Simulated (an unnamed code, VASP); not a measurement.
## SmS in two plane-wave programs

Aim: how closely do two programs agree when they are given the same cell, functional and k mesh? The cell comes out of the VASP series on this material, whose earlier steps may have relaxed, scaled or displaced it; both programs get it as it stands.

Calculated with the unnamed code; plane waves, with VASP 6.6.1 beside it; relaxation of cell and atoms at LDA, DFT+U and relaxation of cell and atoms at r2SCAN, DFT+U.

In doubt: a part-filled 4f shell, where there is one, can sit in one of many states, so energies may not be the lowest and differences between runs may mislead; derivatives with an open 4f shell can jump between states, which bears on forces and vibrations.

## (1) Starting point

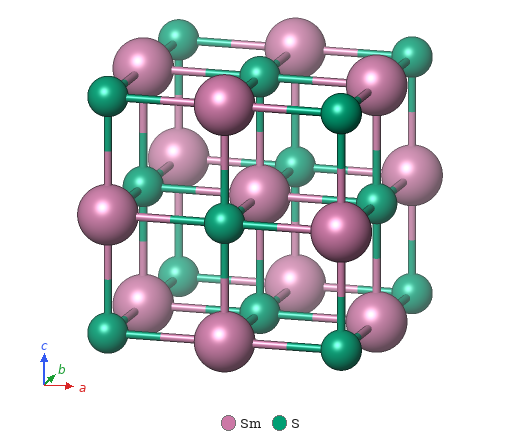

The cell as given, slightly off an axis (samarium pink, sulfur teal). This picture shows the conventional cell, with its axes. Some periodic images of atoms are drawn too.

## (2) VASP: relaxation of cell and atoms, LDA, DFT+U

The relaxed volume is the usual yardstick between codes: its relative difference is about their pressure difference at one cell divided by the bulk modulus.

Lines of VASP's logs that name or quote its potential files are left out.

INCAR reads:

```
SYSTEM = SmS
PREC = Accurate
ENCUT = 450
EDIFF = 1E-07
NELM = 150
ISMEAR = 0
SIGMA = 0.05
LREAL = .FALSE.
ALGO = Normal
GGA = CA
NBANDS = 21
ISPIN = 2
MAGMOM = 5 0
LDAU = .TRUE.
LDAUTYPE = 2
LDAUL = 3 -1
LDAUU = 6 0
LDAUJ = 0 0
LDAUPRINT = 1
LASPH = .TRUE.
LMAXMIX = 6
AMIX = 0.2
BMIX = 1E-04
AMIX_MAG = 0.8
BMIX_MAG = 1E-04
LORBIT = 11
LWAVE = .FALSE.
LCHARG = .FALSE.
KPAR = 4
IBRION = 2
NSW = 50
ISIF = 3
EDIFFG = -0.002
```

POSCAR reads:

```
SmS
1.0
    0.0000000000      2.9030378656      2.9030378656
    2.9030378656      0.0000000000      2.9030378656
    2.9030378656      2.9030378656      0.0000000000
Sm S
1 1
Direct
    0.5000000000      0.5000000000      0.5000000000
    0.0000000000      0.0000000000      0.0000000000
```

KPOINTS reads:

```
Automatic mesh
0
Gamma
10 10 10
0 0 0
```

PAW data sets: Sm and S (PBE family, release 64).

On the command line:

```
mpirun -np 4 vasp_std
```

Numbers of over 12 decimals in the logs are rounded to 6 here.

The log of the run:

```text
[banner, memory and clock lines left out]
running    4 mpi-ranks, on    1 nodes
 distrk:  each k-point on    1 cores,    4 groups
 distr:  one band on    1 cores,    1 groups

 POSCAR found type information on POSCAR SmS
 POSCAR found :  2 types and       2 ions
|                                                                             |
|               ----> ADVICE to this user running VASP <----                  |
|                                                                             |
|     You enforced a specific xc type in the INCAR file but a different       |
|     [... a line on the potential file left out ...]
|     I HOPE YOU KNOW WHAT YOU ARE DOING!                                     |
|                                                                             |

 LDA part: xc-table for (Slater(with rela. corr.)+CA(PZ))
 , standard interpolation
 POSCAR, INCAR and KPOINTS ok, starting setup
 FFT: planning ... GRIDC
 FFT: planning ... GRID_SOFT
 FFT: planning ... GRID
 WAVECAR not read
 entering main loop
       N       E                     dE             d eps       ncg     rms          rms(c)
DAV:   1     0.131573563507E+03    0.13157E+03   -0.72563E+03  5342   0.345E+03
DAV:   2     0.895312383062E+01   -0.12262E+03   -0.10975E+03  5217   0.340E+02
DAV:   3    -0.801823688946E+01   -0.16971E+02   -0.16621E+02  6347   0.104E+02
DAV:   4    -0.103082251414E+02   -0.22900E+01   -0.22417E+01  7409   0.259E+01
DAV:   5    -0.104131975263E+02   -0.10497E+00   -0.10477E+00  6333   0.655E+00    0.314E+01
DAV:   6    -0.155345423531E+02   -0.51213E+01   -0.67489E+00  6588   0.350E+01    0.218E+01
DAV:   7    -0.157124520690E+02   -0.17791E+00   -0.20070E+00  5322   0.254E+01    0.147E+01
DAV:   8    -0.169293422092E+02   -0.12169E+01   -0.24038E+00  7541   0.164E+01    0.105E+01
DAV:   9    -0.172273096095E+02   -0.29797E+00   -0.21463E-01  6918   0.804E+00    0.789E+00
DAV:  10    -0.173565936689E+02   -0.12928E+00   -0.27524E-02  6786   0.428E+00    0.448E+00
DAV:  11    -0.174155938666E+02   -0.59000E-01   -0.12801E-02  7061   0.197E+00    0.247E+00
DAV:  12    -0.174426182930E+02   -0.27024E-01   -0.19384E-02  6393   0.271E+00    0.467E-01
DAV:  13    -0.174429914057E+02   -0.37311E-03   -0.13731E-03  7341   0.344E-01    0.405E-01
DAV:  14    -0.174443068773E+02   -0.13155E-02   -0.32220E-04  6883   0.338E-01    0.195E-01
DAV:  15    -0.174444148167E+02   -0.10794E-03   -0.72383E-05  7032   0.132E-01    0.195E-01
DAV:  16    -0.174448223825E+02   -0.40757E-03   -0.28763E-05  6896   0.105E-01    0.895E-02
DAV:  17    -0.174448870606E+02   -0.64678E-04   -0.24378E-05  7165   0.796E-02    0.414E-02
DAV:  18    -0.174448889252E+02   -0.18646E-05   -0.58491E-06  7120   0.274E-02    0.377E-02
DAV:  19    -0.174448886764E+02    0.24881E-06   -0.32562E-07  5877   0.604E-03    0.268E-02
DAV:  20    -0.174448898097E+02   -0.11333E-05   -0.73609E-07  4983   0.173E-02    0.112E-02
DAV:  21    -0.174448901538E+02   -0.34410E-06   -0.71187E-08  3768   0.563E-03    0.269E-03
DAV:  22    -0.174448901568E+02   -0.29922E-08   -0.57408E-08  3300   0.404E-03
   1 F= -.17444890E+02 E0= -.17444653E+02  d E =-.174449E+02  mag=     5.9923
 curvature:   0.00 expect dE= 0.000E+00 dE for cont linesearch  0.000E+00
 trial: gam= 0.00000 g(F)=  0.113E-60 g(S)=  0.115E-04 ort = 0.000E+00 (trialstep = 0.100E+01)
 search vector abs. value=  0.115E-04
 bond charge predicted
       N       E                     dE             d eps       ncg     rms          rms(c)
DAV:   1    -0.174453685457E+02   -0.47839E-03   -0.38545E-03  5906   0.834E-01    0.540E-01
DAV:   2    -0.174448993802E+02    0.46917E-03   -0.17600E-03  5313   0.834E-01    0.185E-01
DAV:   3    -0.174448976618E+02    0.17183E-05   -0.18938E-04  7012   0.213E-01    0.151E-01
DAV:   4    -0.174449007549E+02   -0.30930E-05   -0.22124E-05  6398   0.863E-02    0.302E-02
DAV:   5    -0.174448965443E+02    0.42106E-05   -0.13494E-05  7633   0.365E-02    0.601E-02
DAV:   6    -0.174448953424E+02    0.12019E-05   -0.22370E-06  7516   0.992E-03    0.595E-02
DAV:   7    -0.174448952452E+02    0.97202E-07   -0.23241E-06  7443   0.113E-02    0.434E-02
DAV:   8    -0.174448963679E+02   -0.11227E-05   -0.43533E-06  7425   0.124E-02    0.125E-02
DAV:   9    -0.174448960176E+02    0.35033E-06   -0.34436E-07  5940   0.637E-03    0.704E-03
DAV:  10    -0.174448959352E+02    0.82377E-07   -0.18580E-07  4247   0.357E-03
   2 F= -.17444896E+02 E0= -.17444662E+02  d E =-.577847E-05  mag=     5.9925
 trial-energy change:   -0.000006  1 .order   -0.000002   -0.000012    0.000007
 step:   0.8034(harm=  0.6247)  dis= 0.00000  next Energy=   -17.444897 (dE=-0.643E-05)
 bond charge predicted
       N       E                     dE             d eps       ncg     rms          rms(c)
DAV:   1    -0.174449145677E+02   -0.18550E-04   -0.14625E-04  5868   0.162E-01    0.106E-01
DAV:   2    -0.174448956337E+02    0.18934E-04   -0.74464E-05  5331   0.170E-01    0.379E-02
DAV:   3    -0.174448959818E+02   -0.34804E-06   -0.60879E-06  7045   0.360E-02    0.320E-02
DAV:   4    -0.174448960877E+02   -0.10590E-06   -0.76349E-07  6315   0.160E-02    0.833E-03
DAV:   5    -0.174448959358E+02    0.15189E-06   -0.40937E-07  6164   0.557E-03    0.109E-02
DAV:   6    -0.174448958761E+02    0.59651E-07   -0.23882E-07  5141   0.344E-03
   3 F= -.17444896E+02 E0= -.17444661E+02  d E =-.571935E-05  mag=     5.9924
 curvature:  -0.24 expect dE=-0.175E-09 dE for cont linesearch -0.175E-09
 trial: gam=-0.00786 g(F)=  0.250E-58 g(S)=  0.723E-09 ort = 0.913E-07 (trialstep = 0.961E+00)
 search vector abs. value=  0.100E-09
 reached required accuracy - stopping structural energy minimisation
```

Parts of OUTCAR (step 2):

```text
ion  position               nearest neighbor table
   1  0.500  0.500  0.500-   2 2.90   2 2.90   2 2.90   2 2.90   2 2.90   2 2.90
   2  0.000  0.000  0.000-   1 2.90   1 2.90   1 2.90   1 2.90   1 2.90   1 2.90

  LATTYP: Found a face centered cubic cell.
 ALAT       =     5.8060757312

 Subroutine GETGRP returns: Found 48 space group operations
 (whereof 48 operations were pure point group operations)

The static configuration has the point symmetry O_h .

 Found     47 irreducible k-points:

   k-points           NKPTS =     47   k-points in BZ     NKDIM =     47   number of bands    NBANDS=     21

   dimension x,y,z NGX =    28 NGY =   28 NGZ =   28
   dimension x,y,z NGXF=    56 NGYF=   56 NGZF=   56

   ENCUT  =  450.0 eV  33.07 Ry    5.75 a.u.   7.10  7.10  7.10*2*pi/ulx,y,z

   NELECT =      22.0000    total number of electrons

 k-points in reciprocal lattice and weights: Automatic mesh
   0.00000000  0.00000000  0.00000000       0.001
   0.10000000  0.00000000  0.00000000       0.008
   0.20000000  0.00000000  0.00000000       0.008
   0.30000000  0.00000000  0.00000000       0.008
   0.40000000  0.00000000  0.00000000       0.008
   0.50000000  0.00000000  0.00000000       0.004
   0.10000000  0.10000000  0.00000000       0.006
   0.20000000  0.10000000  0.00000000       0.024
   0.30000000  0.10000000  0.00000000       0.024
[...]
-0.30000000  0.40000000  0.20000000       0.024
  -0.30000000  0.50000000  0.20000000       0.012

atom =   1  type =  1  l = 3

 onsite density matrix

spin component  1

  0.9552  0.0000 -0.0088  0.0000 -0.0000 -0.0000 -0.0000
  0.0000  0.0004  0.0000  0.0000  0.0000  0.0000  0.0000
 -0.0088  0.0000  0.9597 -0.0000  0.0000 -0.0000  0.0000
  0.0000  0.0000 -0.0000  0.9484 -0.0000  0.0000 -0.0000
 -0.0000  0.0000  0.0000 -0.0000  0.9597 -0.0000  0.0088
 -0.0000  0.0000 -0.0000  0.0000 -0.0000  0.9665 -0.0000
 -0.0000  0.0000  0.0000 -0.0000  0.0088 -0.0000  0.9552

spin component  2

  0.0026 -0.0000  0.0012  0.0000  0.0000 -0.0000  0.0000
 -0.0000  0.0000 -0.0000 -0.0000  0.0000 -0.0000  0.0000
  0.0012 -0.0000  0.0019 -0.0000  0.0000  0.0000 -0.0000
  0.0000 -0.0000 -0.0000  0.0035  0.0000 -0.0000  0.0000
  0.0000  0.0000  0.0000  0.0000  0.0019  0.0000 -0.0012
 -0.0000 -0.0000  0.0000 -0.0000  0.0000  0.0010  0.0000
  0.0000  0.0000 -0.0000  0.0000 -0.0012  0.0000  0.0026

 occupancies and eigenvectors

  o =  0.0000  v =  0.0000  0.0000  0.0000  0.0000  0.0000  0.0000  0.0000 -0.0000 -1.0000  0.0000 -0.0000  0.0000 -0.0000  0.0000      0.0000  0.0000  0.0000  0.0000  0.0000  0.0000  0.0000  0.0000  0.0000  0.0000  0.0000  0.0000  0.0000  0.0000
  o =  0.0004  v = -0.0000  1.0000  0.0000  0.0000 -0.0000  0.0000 -0.0000  0.0000  0.0000  0.0000  0.0000  0.0000  0.0000  0.0000      0.0000  0.0000  0.0000  0.0000  0.0000  0.0000  0.0000  0.0000  0.0000  0.0000  0.0000  0.0000  0.0000  0.0000
  o =  0.0010  v =  0.0000  0.0000  0.0000  0.0000  0.0000  0.0000  0.0000 -0.0013  0.0000  0.0017 -0.0000  0.7905 -0.0130  0.6123      0.0000  0.0000  0.0000  0.0000  0.0000  0.0000  0.0000  0.0000  0.0000  0.0000  0.0000  0.0000  0.0000  0.0000
[...]
o =  0.0035  v =  0.0000  0.0000  0.0000  0.0000  0.0000  0.0000  0.0000  0.0003 -0.0000  0.0002  1.0000 -0.0002 -0.0000  0.0003      0.0000  0.0000  0.0000  0.0000  0.0000  0.0000  0.0000  0.0000  0.0000  0.0000  0.0000  0.0000  0.0000  0.0000
  o =  0.0035  v =  0.0000  0.0000  0.0000  0.0000  0.0000  0.0000  0.0000  0.0002  0.0000  0.0002  0.0004  0.6124  0.0000 -0.7906      0.0000  0.0000  0.0000  0.0000  0.0000  0.0000  0.0000  0.0000  0.0000  0.0000  0.0000  0.0000  0.0000  0.0000
  o =  0.0035  v =  0.0000  0.0000  0.0000  0.0000  0.0000  0.0000  0.0000 -0.7906  0.0000 -0.6124  0.0004  0.0002 -0.0000 -0.0002      0.0000  0.0000  0.0000  0.0000  0.0000  0.0000  0.0000  0.0000  0.0000  0.0000  0.0000  0.0000  0.0000  0.0000
  o =  0.9484  v = -0.7906  0.0000 -0.6124 -0.0000  0.0000 -0.0000 -0.0001  0.0000  0.0000  0.0000  0.0000  0.0000  0.0000  0.0000      0.0000  0.0000  0.0000  0.0000  0.0000  0.0000  0.0000  0.0000  0.0000  0.0000  0.0000  0.0000  0.0000  0.0000
  o =  0.9484  v = -0.0000 -0.0000 -0.0000  0.8290 -0.3425 -0.0000  0.4422  0.0000  0.0000  0.0000  0.0000  0.0000  0.0000  0.0000      0.0000  0.0000  0.0000  0.0000  0.0000  0.0000  0.0000  0.0000  0.0000  0.0000  0.0000  0.0000  0.0000  0.0000
  o =  0.9484  v = -0.0000  0.0000 -0.0000 -0.5593 -0.5076  0.0000  0.6553  0.0000  0.0000  0.0000  0.0000  0.0000  0.0000  0.0000      0.0000  0.0000  0.0000  0.0000  0.0000  0.0000  0.0000  0.0000  0.0000  0.0000  0.0000  0.0000  0.0000  0.0000
  o =  0.9665  v = -0.6124 -0.0000  0.7906  0.0000 -0.0048  0.0020 -0.0038  0.0000  0.0000  0.0000  0.0000  0.0000  0.0000  0.0000      0.0000  0.0000  0.0000  0.0000  0.0000  0.0000  0.0000  0.0000  0.0000  0.0000  0.0000  0.0000  0.0000  0.0000
  o =  0.9665  v = -0.0008  0.0000  0.0010 -0.0000 -0.0862 -0.9940 -0.0668  0.0000  0.0000  0.0000  0.0000  0.0000  0.0000  0.0000      0.0000  0.0000  0.0000  0.0000  0.0000  0.0000  0.0000  0.0000  0.0000  0.0000  0.0000  0.0000  0.0000  0.0000
  o =  0.9665  v =  0.0039 -0.0000 -0.0050  0.0000 -0.7858  0.1090 -0.6087  0.0000  0.0000  0.0000  0.0000  0.0000  0.0000  0.0000      0.0000  0.0000  0.0000  0.0000  0.0000  0.0000  0.0000  0.0000  0.0000  0.0000  0.0000  0.0000  0.0000  0.0000

 average (electrostatic) potential at core
       1 -37.5993       2 -87.1713

 E-fermi :   4.0394

 spin component 1
 k-point     1 :       0.0000    0.0000    0.0000
  band No.  band energies     occupation
    ...
      7       1.5894      1.00000
      8       1.5894      1.00000
      9       3.2667      1.00000
     10       3.2667      1.00000
     11       3.2667      1.00000
     12       4.1844      0.00002
     13       4.1845      0.00002
     14       4.1845      0.00002
     15       5.6129      0.00000
     16       5.6129      0.00000
    ...

 k-point     2 :       0.1000    0.0000    0.0000
  band No.  band energies     occupation
    ...
     10       3.2460      1.00000
     11       3.2673      1.00000
     12       3.9600      0.98761
     13       4.0156      0.74946
     14       4.0156      0.74942
     15       5.6909      0.00000
     16       5.8301      0.00000
     17       5.8301      0.00000
     18       6.5267      0.00000
     19       7.0834      0.00000
    ...

 k-point     3 :       0.2000    0.0000    0.0000
  band No.  band energies     occupation
    ...
     10       3.2001      1.00000
     11       3.2689      1.00000
     12       3.6979      1.00000
     13       3.7700      1.00000
     14       3.7700      1.00000
     15       5.8715      0.00000
     16       6.3849      0.00000
     17       6.3849      0.00000
     18       7.6784      0.00000
     19       8.1569      0.00000
    ...

 k-point     4 :       0.3000    0.0000    0.0000
  band No.  band energies     occupation
    ...
     10       3.1553      1.00000
     11       3.2707      1.00000
     12       3.5489      1.00000
     13       3.6163      1.00000
     14       3.6163      1.00000
     15       6.2819      0.00000
     16       7.1914      0.00000
     17       7.1914      0.00000
     18       8.7405      0.00000
     19       8.9092      0.00000
    ...

 k-point     5 :       0.4000    0.0000    0.0000
  band No.  band energies     occupation
    ...
     10       3.1258      1.00000
     11       3.2721      1.00000
     12       3.4803      1.00000
     13       3.5418      1.00000
     14       3.5419      1.00000
     15       6.9612      0.00000
     16       8.1020      0.00000
     17       8.1020      0.00000
     18       8.7384      0.00000
     19       9.1424      0.00000
    ...

 k-point     6 :       0.5000    0.0000    0.0000
  band No.  band energies     occupation
    ...
     10       3.1157      1.00000
     11       3.2726      1.00000
     12       3.4613      1.00000
     13       3.5200      1.00000
     14       3.5200      1.00000
     15       7.6519      0.00000
     16       8.1629      0.00000
     17       8.6104      0.00000
     18       8.6104      0.00000
     19       9.1667      0.00000
    ...

  Total        0.0000999      0.0000999      0.0000999     -0.0000000      0.0000000      0.0000000
  in kB        0.0032695      0.0032695      0.0032695     -0.0000000      0.0000000      0.0000000
  external PRESSURE =       0.0032695 kB  Pullay stress =       0.0000000 kB

  energy-cutoff  :      450.00
  volume of cell :       48.97
      direct lattice vectors                 reciprocal lattice vectors
     0.000000000  2.903747803  2.903747803    -0.172191262  0.172191262  0.172191262
     2.903747803 -0.000000000  2.903747803     0.172191262 -0.172191262  0.172191262
     2.903747803  2.903747803 -0.000000000     0.172191262  0.172191262 -0.172191262

 POSITION                                       TOTAL-FORCE (eV/Angst)
 -----------------------------------------------------------------------------------
      2.90375      2.90375      2.90375         0.000000      0.000000      0.000000
      0.00000      0.00000      0.00000        -0.000000     -0.000000     -0.000000
 -----------------------------------------------------------------------------------
    total drift:                                0.000000      0.000000      0.000000

  FREE ENERGIE OF THE ION-ELECTRON SYSTEM (eV)
  ---------------------------------------------------
  free  energy   TOTEN  =       -17.4448958761 eV

  energy  without entropy=      -17.4444262163  energy(sigma->0) =      -17.44466105

 reached required accuracy - stopping structural energy minimisation

 total charge
# of ion       s       p       d       f       tot
--------------------------------------------------
    1        2.018   5.652   0.319   5.750  13.740
    2        1.311   2.427   0.000   0.000   3.738
--------------------------------------------------
tot          3.329   8.079   0.319   5.750  17.478

 magnetization (x)
# of ion       s       p       d       f       tot
--------------------------------------------------
    1       -0.012  -0.070   0.063   5.724   5.706
    2       -0.007  -0.056   0.000   0.000  -0.063
--------------------------------------------------
tot         -0.018  -0.127   0.063   5.724   5.643

[... 6 further parts left out ...]
```

(Continued in part 2 of 2.)

[Lines on the potential files, build, host, timing and source positions are cut from VASP's logs without a mark.]

[Logs are printed without paths, hosts, clocks, repeated set-up lines and the standing remarks that a program may print on its own settings, such as how far it seeks lower states.]

[Hosts, paths, dates, database ids (printed as entryN), source tags and the programs' standing remarks are cut or masked in the printed files.]
